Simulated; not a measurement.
# AlH2O (quartet): correlated methods under varied settings

What do other methods, bases and active spaces give for AlH2O (quartet) at this geometry, and how long do they take?

Computed with an electronic-structure code, Gaussian basis. Level: the settings change from run to run.

## (1) The system

The geometry is a PBE0/def2-TZVP stationary point (not a proven minimum) of the parent state, kept for this charge and spin.

4 atoms, charge 0, spin multiplicity 4.

Atoms are counted from 1 here; the program's logs count them from 0.

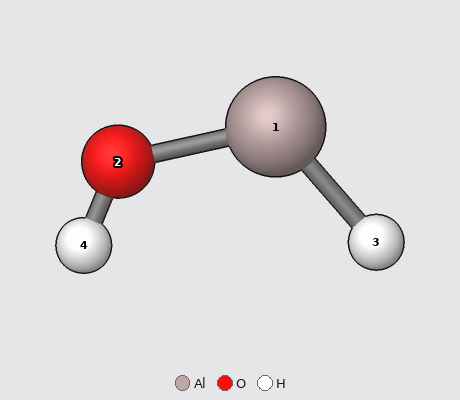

The geometry (aluminium light grey, oxygen red, hydrogen white); atoms are numbered from 1 in the order of the file.

As a file:

```xyz
4
AlH2O
Al    0.00000   -0.07902    0.63443
O     0.00000    0.00020   -1.06326
H     0.00000    1.30201    1.46732
H     0.00000    0.81009   -1.57293
```

## (2) CISDTQ/STO-3G

in.yaml reads:

```yaml
crystal:
  periodic: [false, false, false]
  atoms:
    - {symbol: Al, position_ang: [0.000000, -0.079020, 0.634433]}
    - {symbol: O, position_ang: [0.000000, 0.000201, -1.063260]}
    - {symbol: H, position_ang: [0.000000, 1.302005, 1.467317]}
    - {symbol: H, position_ang: [0.000000, 0.810086, -1.572931]}
basis:
  gaussian: {orbitals: STO-3G}
magnetization: {spin_polarized: false, initial_magnetization: 3}
correlation: {active_space: {ras: {orbitals: [4, 3, 3], electrons: 11, max_holes: 4, max_particles: 4}, fixed_orbitals: true}}
```

Launch:

```
dft run in.yaml --threads 1 --pin off --events-out ev --progress --plain --max-ram 2393MiB
```

What it wrote:

```text
Functional definition: HF
  name "HF"
  cite "Fock, Z. Phys. 61, 126 (1930) doi:10.1007/BF01340294"
  parent pbe
  exchange = exact_x
  correlation = 0
189 factors; integrals over basis functions are off by at most 4.0e-5 eV
mean field evaluation 1: about -8534.9048 eV, gradient 1.1e1 eV
mean field evaluation 2: about -8534.9460 eV, gradient 1.1e1 eV
mean field evaluation 4: about -8535.9565 eV, gradient 2.2e0 eV
mean field evaluation 8: about -8536.3104 eV, gradient 1.6e0 eV
mean field evaluation 16: about -8536.4480 eV, gradient 3.2e-1 eV
mean field evaluation 32: about -8536.4039 eV, gradient 3.9e-2 eV
mean field evaluation 64: about -8530.4167 eV, gradient 9.0e0 eV
mean field -8536.90401515 eV, -313.7254360356 hartree, gradient 6.9e-7 eV, S^2 3.750000; 8 other end points of the search recorded, 0 dependent functions left out
reference -8536.90401515 eV, -313.7254360356 hartree; 13, 10 occupied and 3, 6 virtual orbitals, 189 factors
state -8538.30720318 eV, -313.7770022443 hartree
Total energy: -8538.30720318 eV, -313.7770022443 hartree
```

Wall time 0.86 s (1 thread of AMD EPYC, shared host).

From the report: 9,611 determinants.

## (3) BCCD/cc-pVDZ

in.yaml reads:

```yaml
crystal:
  periodic: [false, false, false]
  atoms:
    - {symbol: Al, position_ang: [0.000000, -0.079020, 0.634433]}
    - {symbol: O, position_ang: [0.000000, 0.000201, -1.063260]}
    - {symbol: H, position_ang: [0.000000, 1.302005, 1.467317]}
    - {symbol: H, position_ang: [0.000000, 0.810086, -1.572931]}
basis:
  gaussian: {orbitals: cc-pVDZ}
magnetization: {spin_polarized: true, initial_magnetization: 3}
hamiltonian: {xc: {name: B3LYP}}
correlation: {method: bccd, electrons: outside_noble_gas}
scf: {omitted_lower_state_checks: [cluster_reference]}
```

Same command.

What it wrote (excerpt; [...] marks lines left out):

```text
Functional definition: B3LYP
  name "B3LYP"
  cite "Stephens, Devlin, Chabalowski & Frisch, J. Phys. Chem. 98, 11623 (1994) doi:10.1021/j100096a001"
  cite "Becke, Phys. Rev. A 38, 3098 (1988) doi:10.1103/PhysRevA.38.3098"
  cite "Lee, Yang & Parr, Phys. Rev. B 37, 785 (1988) doi:10.1103/PhysRevB.37.785"
  cite "Vosko, Wilk & Nusair, Can. J. Phys. 58, 1200 (1980) doi:10.1139/p80-159"
[...]
395 factors; integrals over basis functions are off by at most 1.4e-3 eV
[...]
mean field -8671.22451342 eV, -318.6616233009 hartree, gradient 8.0e-6 eV, S^2 3.759587; 4 other end points of the search recorded, 0 dependent functions left out
6 core orbitals not correlated: weight in the atoms' cores, before any rotation towards them, 1.000 or more for the frozen orbitals, at most 0.000 for the correlated occupied ones
reference -8646.07689797 eV, -317.7374654791 hartree; 7, 4 occupied and 29, 32 virtual orbitals, 395 factors
second order -6.65452543 eV of doubles, -0.26210710 eV of singles
cycle   1  -6.64544187 eV  change   -7.1e-1 eV  update   6.4e-2
[...]
cycle  17  -7.02727335 eV  change    6.6e-7 eV  update   2.3e-6
WARN: these amplitudes may be one of several solutions (largest doubles amplitude 0.06, level shift 6.52 eV)
Total energy: -8653.10417132 eV, -317.9957130113 hartree
Checks for a lower state left out: cluster_reference
```

It took 9 s on 1 thread of AMD EPYC, shared host.

From the report: ⟨S²⟩ of the determinant 3.760 (pure quartet: 3.75); correlation -7.0273 eV; largest double amplitude 0.06. The report flags that the cluster equations may have other roots.

## (4) CASCI(7,6)/6-31G

in.yaml reads:

```yaml
crystal:
  periodic: [false, false, false]
  atoms:
    - {symbol: Al, position_ang: [0.000000, -0.079020, 0.634433]}
    - {symbol: O, position_ang: [0.000000, 0.000201, -1.063260]}
    - {symbol: H, position_ang: [0.000000, 1.302005, 1.467317]}
    - {symbol: H, position_ang: [0.000000, 0.810086, -1.572931]}
basis:
  gaussian: {orbitals: 6-31G}
magnetization: {spin_polarized: false, initial_magnetization: 3}
hamiltonian: {pseudopotentials: {relativity: none}}
correlation: {active_space: {window: {electrons: 7, orbitals: 6}, fixed_orbitals: true}}
```

The command is unchanged.

What it wrote (excerpt; [...] marks lines left out):

```text
Functional definition: HF
  name "HF"
  cite "Fock, Z. Phys. 61, 126 (1930) doi:10.1007/BF01340294"
  parent pbe
[...]
278 factors; integrals over basis functions are off by at most 2.8e-4 eV
[...]
mean field -8645.16992187 eV, -317.7041347221 hartree, gradient 1.4e-6 eV, S^2 3.750000; 17 other end points of the search recorded, 0 dependent functions left out
reference -8645.16992187 eV, -317.7041347221 hartree; 13, 10 occupied and 13, 16 virtual orbitals, 278 factors
state -8645.18391039 eV, -317.7046487907 hartree
Total energy: -8645.18391039 eV, -317.7046487907 hartree
```

It took 3 s on 1 thread of AMD EPYC, shared host.

From the report: 44 determinants; active occupations 2.00, 2.00, 1.00, 1.00, 1.00, 0.00.

## (5) BCCD(T)/STO-3G

in.yaml reads:

```yaml
crystal:
  periodic: [false, false, false]
  atoms:
    - {symbol: Al, position_ang: [0.000000, -0.079020, 0.634433]}
    - {symbol: O, position_ang: [0.000000, 0.000201, -1.063260]}
    - {symbol: H, position_ang: [0.000000, 1.302005, 1.467317]}
    - {symbol: H, position_ang: [0.000000, 0.810086, -1.572931]}
basis:
  gaussian: {orbitals: STO-3G}
magnetization: {spin_polarized: true, initial_magnetization: 3}
hamiltonian: {xc: {name: r2SCAN}}
correlation: {method: bccd_t, electrons: outside_noble_gas}
scf: {lower_state_search: off}
output: {forces: true}
```

The command is unchanged.

What it wrote (excerpt; [...] marks lines left out):

```text
Functional definition: r2SCAN
  name "r2SCAN"
  cite "Furness, Kaplan, Ning, Perdew & Sun, J. Phys. Chem. Lett. 11, 8208 (2020) doi:10.1021/acs.jpclett.0c02405"
  cite "Furness, Kaplan, Ning, Perdew & Sun, J. Phys. Chem. Lett. 11, 9248 (2020) doi:10.1021/acs.jpclett.0c03077"
  parent r2scan
[...]
189 factors; integrals over basis functions are off by at most 4.0e-5 eV
[...]
mean field -8557.48202091 eV, -314.4816637987 hartree, gradient 4.0e-6 eV, S^2 3.753897; 0 other end points of the search recorded, 0 dependent functions left out
6 core orbitals not correlated: weight in the atoms' cores, before any rotation towards them, 0.999 or more for the frozen orbitals, at most 0.000 for the correlated occupied ones
reference -8535.74669807 eV, -313.6829054171 hartree; 7, 4 occupied and 3, 6 virtual orbitals, 189 factors
second order -1.50323201 eV of doubles, -0.24191919 eV of singles
cycle   1  -1.81197604 eV  change   -5.6e-1 eV  update   6.8e-2
[...]
cycle  55  -2.25258667 eV  change   -1.2e-8 eV  update   2.9e-8
perturbative correction -0.02385530 eV, -0.0008766662 hartree
WARN: these amplitudes may be one of several solutions (largest doubles amplitude 0.08, level shift 9.49 eV)
[...]
WARN: the results are in doubt because the forces break the atoms' symmetry
Total energy: -8538.02314004 eV, -313.7665631165 hartree
Atom 0 at     0.000000    -0.079020     0.634433 Å, force     0.001412    -1.970794     6.175311 eV/Å
Atom 1 at     0.000000     0.000201    -1.063260 Å, force    -0.001972    -2.075800    -2.311430 eV/Å
Atom 2 at     0.000000     1.302005     1.467317 Å, force    -0.000694     0.412967    -1.085946 eV/Å
Atom 3 at     0.000000     0.810086    -1.572931 Å, force     0.001254     3.633627    -2.777935 eV/Å
Dipole moment:     0.000237     0.091068    -0.528200 e Å
In doubt: the forces break the atoms' symmetry
Checks for a lower state left out: starts, cluster_reference, orbital_swaps, neighbouring_geometries, increment
```

Wall time 5.5 s (1 thread of AMD EPYC, shared host).

From the report: ⟨S²⟩ of the determinant 3.754 (pure quartet: 3.75); correlation -2.2764 eV; largest double amplitude 0.08. Mind the lines of doubt at the end of the log.

## (6) CCSD on ROHF/cc-pVDZ

in.yaml reads:

```yaml
crystal:
  periodic: [false, false, false]
  atoms:
    - {symbol: Al, position_ang: [0.000000, -0.079020, 0.634433]}
    - {symbol: O, position_ang: [0.000000, 0.000201, -1.063260]}
    - {symbol: H, position_ang: [0.000000, 1.302005, 1.467317]}
    - {symbol: H, position_ang: [0.000000, 0.810086, -1.572931]}
basis:
  gaussian: {orbitals: cc-pVDZ, fitting: {mean_field: def2-universal-jkfit}}
magnetization: {spin_polarized: false, initial_magnetization: 3}
hamiltonian: {pseudopotentials: {relativity: none}}
correlation: {method: ccsd, electrons: valence, diis_vectors: 2}
output: {forces: true}
```

Same command.

What it wrote (excerpt; [...] marks lines left out):

```text
Functional definition: HF
  name "HF"
  cite "Fock, Z. Phys. 61, 126 (1930) doi:10.1007/BF01340294"
  parent pbe
[...]
241 factors; integrals over basis functions are off by at most 4.1e-1 eV
[...]
mean field -8646.75365647 eV, -317.7623358950 hartree, gradient 2.5e-6 eV, S^2 3.750000; 14 other end points of the search recorded, 0 dependent functions left out
[...]
determinant -8646.75365647 eV, -317.7623358950 hartree, with singles and doubles -8653.13475031 eV, -317.9968367685 hartree
determinant -8646.74551308 eV, -317.7620366310 hartree, with singles and doubles -8652.71995925 eV, -317.9815934783 hartree
determinant -8646.28371101 eV, -317.7450657181 hartree, with singles and doubles -8653.02411727 eV, -317.9927710791 hartree
determinant -8645.01961301 eV, -317.6986109734 hartree, with singles and doubles -8651.20861060 eV, -317.9260524396 hartree
[...]
6 core orbitals not correlated: weight in the atoms' cores, before any rotation towards them, 1.000 or more for the frozen orbitals, at most 0.000 for the correlated occupied ones
reference -8646.75365647 eV, -317.7623358950 hartree; 7, 4 occupied and 29, 32 virtual orbitals, 241 factors
second order -6.01265545 eV of doubles, -0.01258767 eV of singles
cycle   1  -6.40959723 eV  change    1.2e-6 eV  update   1.8e-6
cycle   2  -6.40959749 eV  change   -2.6e-7 eV  update   1.1e-6
[...]
Total energy: -8653.16325396 eV, -317.9978842583 hartree
Atom 0 at     0.000000    -0.079020     0.634433 Å, force     0.000000    -3.568482     1.690706 eV/Å
Atom 1 at     0.000000     0.000201    -1.063260 Å, force    -0.000000     0.582769    -2.001585 eV/Å
Atom 2 at     0.000000     1.302005     1.467317 Å, force    -0.000000     2.650615     0.733393 eV/Å
Atom 3 at     0.000000     0.810086    -1.572931 Å, force    -0.000000     0.335098    -0.422514 eV/Å
Dipole moment:    -0.000000     0.611963    -0.019647 e Å
```

It took 16 s on 1 thread of AMD EPYC, shared host.

From the report: correlation -6.4096 eV; T1 0.061; largest double amplitude 0.06.

## (7) CCSD/cc-pVDZ

in.yaml reads:

```yaml
crystal:
  periodic: [false, false, false]
  atoms:
    - {symbol: Al, position_ang: [0.000000, -0.079020, 0.634433]}
    - {symbol: O, position_ang: [0.000000, 0.000201, -1.063260]}
    - {symbol: H, position_ang: [0.000000, 1.302005, 1.467317]}
    - {symbol: H, position_ang: [0.000000, 0.810086, -1.572931]}
basis:
  gaussian: {orbitals: cc-pVDZ, fitting: {mean_field: def2-universal-jkfit}}
magnetization: {spin_polarized: true, initial_magnetization: 3}
hamiltonian: {xc: {name: PBE0}}
correlation: {method: ccsd, electrons: all}
accuracy: high
scf: {lower_state_search: light}
output: {forces: true}
```

Launched as before.

What it wrote (excerpt; [...] marks lines left out):

```text
Functional definition: PBE0
  name "PBE0"
  cite "Adamo & Barone, J. Chem. Phys. 110, 6158 (1999) doi:10.1063/1.478522"
  cite "Perdew, Burke & Ernzerhof, Phys. Rev. Lett. 77, 3865 (1996) doi:10.1103/PhysRevLett.77.3865"
  parent pbe
[...]
241 factors; integrals over basis functions are off by at most 4.1e-1 eV
[...]
mean field -8665.40426592 eV, -318.4477331506 hartree, gradient 2.7e-8 eV, S^2 3.760774; 4 other end points of the search recorded, 0 dependent functions left out
reference -8646.18700795 eV, -317.7415119461 hartree; 13, 10 occupied and 29, 32 virtual orbitals, 241 factors
second order -6.83145420 eV of doubles, -0.25651935 eV of singles
cycle   1  -6.81519341 eV  change   -5.8e-1 eV  update   6.2e-2
[...]
cycle  29  -7.16923582 eV  change   7.2e-10 eV  update   1.0e-9
WARN: these amplitudes may be one of several solutions (largest doubles amplitude 0.07, level shift 5.57 eV)
[...]
Total energy: -8653.35624377 eV, -318.0049765029 hartree
Atom 0 at     0.000000    -0.079020     0.634433 Å, force    -0.000000    -3.440251     2.200531 eV/Å
Atom 1 at     0.000000     0.000201    -1.063260 Å, force    -0.000000     0.645871    -2.281769 eV/Å
Atom 2 at     0.000000     1.302005     1.467317 Å, force    -0.000000     2.445532     0.566870 eV/Å
Atom 3 at     0.000000     0.810086    -1.572931 Å, force    -0.000000     0.348848    -0.485632 eV/Å
Dipole moment:     0.000000     0.581926    -0.103408 e Å
```

Wall time 31 s (1 thread of AMD EPYC, shared host).

From the report: ⟨S²⟩ of the determinant 3.761 (pure quartet: 3.75); correlation -7.1692 eV; T1 0.018; largest double amplitude 0.07. The orbitals are Kohn-Sham ones, so correlation energy and T1 don't compare with those on Hartree-Fock orbitals. The report flags that the cluster equations may have other roots.

## (8) BCCD/cc-pVDZ

in.yaml reads:

```yaml
crystal:
  periodic: [false, false, false]
  atoms:
    - {symbol: Al, position_ang: [0.000000, -0.079020, 0.634433]}
    - {symbol: O, position_ang: [0.000000, 0.000201, -1.063260]}
    - {symbol: H, position_ang: [0.000000, 1.302005, 1.467317]}
    - {symbol: H, position_ang: [0.000000, 0.810086, -1.572931]}
basis:
  gaussian: {orbitals: cc-pVDZ}
magnetization: {spin_polarized: false, initial_magnetization: 3}
hamiltonian: {xc: {name: r2SCAN}}
correlation: {method: bccd, electrons: all}
accuracy: high
```

The command is unchanged.

What it wrote (excerpt; [...] marks lines left out):

```text
Functional definition: r2SCAN
  name "r2SCAN"
  cite "Furness, Kaplan, Ning, Perdew & Sun, J. Phys. Chem. Lett. 11, 8208 (2020) doi:10.1021/acs.jpclett.0c02405"
  cite "Furness, Kaplan, Ning, Perdew & Sun, J. Phys. Chem. Lett. 11, 9248 (2020) doi:10.1021/acs.jpclett.0c03077"
  parent r2scan
[...]
860 factors; integrals over basis functions are off by at most 3.8e-9 eV
[...]
mean field -8669.14840161 eV, -318.5853275994 hartree, gradient 1.8e-8 eV, S^2 3.750000; 8 other end points of the search recorded, 0 dependent functions left out
[...]
reference -8645.91362063 eV, -317.7314651472 hartree; 13, 10 occupied and 29, 32 virtual orbitals, 860 factors
second order -7.04246873 eV of doubles, -0.44014579 eV of singles
cycle   1  -7.10127427 eV  change   -6.9e-1 eV  update   6.2e-2
[...]
cycle  30  -7.43732632 eV  change   1.1e-10 eV  update  6.9e-10
WARN: these amplitudes may be one of several solutions (largest doubles amplitude 0.06, level shift 6.60 eV)
Total energy: -8653.35094695 eV, -318.0047818484 hartree
```

Run time: 40 s. Hardware: 1 thread of AMD EPYC, shared host; peak memory 0.25 GiB.

From the report: correlation -7.4373 eV; largest double amplitude 0.06. The report flags that the cluster equations may have other roots.

## (9) BCCD on UHF/def2-SVP

Edit in.yaml of step 8 so:

```diff
@@ -8,6 +8,4 @@
 basis:
-  gaussian: {orbitals: cc-pVDZ}
-magnetization: {spin_polarized: false, initial_magnetization: 3}
-hamiltonian: {xc: {name: r2SCAN}}
-correlation: {method: bccd, electrons: all}
-accuracy: high
+  gaussian: {orbitals: def2-SVP}
+magnetization: {spin_polarized: true, initial_magnetization: 3}
+correlation: {method: bccd, electrons: outside_noble_gas}
```

Launched as before.

What it wrote (excerpt; [...] marks lines left out):

```text
Functional definition: HF
  name "HF"
  cite "Fock, Z. Phys. 61, 126 (1930) doi:10.1007/BF01340294"
  parent pbe
[...]
392 factors; integrals over basis functions are off by at most 1.2e-3 eV
[...]
mean field -8642.95077637 eV, -317.6225826292 hartree, gradient 1.5e-6 eV, S^2 3.757131; 17 other end points of the search recorded, 0 dependent functions left out
determinant -8642.95077637 eV, -317.6225826292 hartree, with singles and doubles -8648.72209976 eV, -317.8346748516 hartree
determinant -8642.84174444 eV, -317.6185757798 hartree, with singles and doubles -8649.15168434 eV, -317.8504617941 hartree
determinant -8642.53024571 eV, -317.6071284125 hartree, with singles and doubles -8649.08287816 eV, -317.8479332133 hartree
determinant -8642.49414752 eV, -317.6058018284 hartree, with singles and doubles -8649.16606547 eV, -317.8509902906 hartree
[...]
determinant -8642.95077637 eV, -317.6225826292 hartree, with singles and doubles -8648.72226999 eV, -317.8346811077 hartree
determinant -8642.84174444 eV, -317.6185757798 hartree, with singles and doubles -8649.17534903 eV, -317.8513314552 hartree
determinant -8642.53024571 eV, -317.6071284125 hartree, with singles and doubles -8649.13808051 eV, -317.8499618623 hartree
determinant -8642.49414752 eV, -317.6058018284 hartree, with singles and doubles -8649.18975991 eV, -317.8518610454 hartree
6 core orbitals not correlated: weight in the atoms' cores, before any rotation towards them, 1.000 or more for the frozen orbitals, at most 0.000 for the correlated occupied ones
reference -8642.84174444 eV, -317.6185757798 hartree; 7, 4 occupied and 29, 32 virtual orbitals, 392 factors
second order -5.97962828 eV of doubles, -0.00000000 eV of singles
cycle   1  -6.29861254 eV  change    3.5e-2 eV  update   3.7e-2
[...]
cycle  14  -6.32246474 eV  change    6.3e-7 eV  update   4.2e-6
Total energy: -8649.16420918 eV, -317.8509220734 hartree
```

Run time: 21 s. Hardware: 1 thread of AMD EPYC, shared host.

From the report: ⟨S²⟩ of the determinant 3.754 (pure quartet: 3.75); correlation -6.3225 eV; largest double amplitude 0.07.

## (10) CCSDT/cc-pVDZ

Edit in.yaml of step 9 so:

```diff
@@ -8,4 +8,5 @@
 basis:
-  gaussian: {orbitals: def2-SVP}
+  gaussian: {orbitals: cc-pVDZ}
 magnetization: {spin_polarized: true, initial_magnetization: 3}
-correlation: {method: bccd, electrons: outside_noble_gas}
+hamiltonian: {xc: {name: PBE}}
+correlation: {method: ccsdt, electrons: valence}
```

Launched as before.

What it wrote (excerpt; [...] marks lines left out):

```text
Functional definition: PBE
  name "PBE"
  cite "Perdew, Burke & Ernzerhof, Phys. Rev. Lett. 77, 3865 (1996) doi:10.1103/PhysRevLett.77.3865"
  parent pbe
[...]
754 factors; integrals over basis functions are off by at most 1.8e-7 eV
[...]
mean field -8664.89630730 eV, -318.4290660155 hartree, gradient 5.8e-6 eV, S^2 3.753996; 12 other end points of the search recorded, 0 dependent functions left out
6 core orbitals not correlated: weight in the atoms' cores, before any rotation towards them, 1.000 or more for the frozen orbitals, at most 0.000 for the correlated occupied ones
reference -8645.88449839 eV, -317.7303949247 hartree; 7, 4 occupied and 29, 32 virtual orbitals, 754 factors
second order -6.79045451 eV of doubles, -0.37800617 eV of singles
cycle   1  -6.78336436 eV  change   -7.0e-1 eV  update   6.8e-2
[...]
cycle  25  -7.42306728 eV  change    3.5e-8 eV  update   3.5e-7
WARN: these amplitudes may be one of several solutions (largest doubles amplitude 0.08, level shift 6.90 eV)
Total energy: -8653.30756566 eV, -318.0031876155 hartree
```

It took 33 s on 1 thread of AMD EPYC, shared host.

From the report: ⟨S²⟩ of the determinant 3.754 (pure quartet: 3.75); correlation -7.4231 eV; T1 0.031; largest double amplitude 0.08. The orbitals are Kohn-Sham ones, so correlation energy and T1 don't compare with those on Hartree-Fock orbitals. The report flags that the cluster equations may have other roots.

## (11) All runs side by side

Where basis and cores are those of an earlier UCCSDT(Q)/cc-pVDZ run (-8653.4313 eV), and the state is the same kind, the miss against it is given. † marks a result that the program doubts.

| level | correlated | functions | energy (eV) | from UCCSDT(Q) (meV) | time |
| --- | --- | --- | --- | --- | --- |
| CISDTQ/STO-3G | valence | 16 | -8538.3072 |  | 0.86 s |
| BCCD/cc-pVDZ (on B3LYP orbitals) † | outside noble gas | 42 | -8653.1042 | 327.1 | 9 s |
| CASCI(7,6)/6-31G |  | 26 | -8645.1839 |  | 3 s |
| BCCD(T)/STO-3G (on r2SCAN orbitals) † | outside noble gas | 16 | -8538.0231 |  | 5.5 s |
| CCSD on ROHF/cc-pVDZ | valence | 42 | -8653.1633 |  | 16 s |
| CCSD/cc-pVDZ (on PBE0 orbitals) † | all | 42 | -8653.3562 |  | 31 s |
| BCCD/cc-pVDZ (on r2SCAN orbitals) † | all | 42 | -8653.3509 |  | 40 s |
| BCCD on UHF/def2-SVP | outside noble gas | 42 | -8649.1642 |  | 21 s |
| CCSDT/cc-pVDZ (on PBE orbitals) † | valence | 42 | -8653.3076 | 123.7 | 33 s |

## (12) Outcome

| quantity | value |
| --- | --- |
| runs | 9 |
| quickest | CISDTQ/STO-3G, 0.86 s |
| slowest | BCCD/cc-pVDZ (on r2SCAN orbitals) †, 40 s |

**Reading.** Total energies in different bases, with other cores or another treatment of relativity can't be set against each other. BCCD/cc-pVDZ (on r2SCAN orbitals) † took 46 times as long as CISDTQ/STO-3G; the jobs differ in more than the method. Among the correlated runs with a miss given, it spans +124 to +327 meV. Cores frozen from Kohn-Sham orbitals shift the total energy.
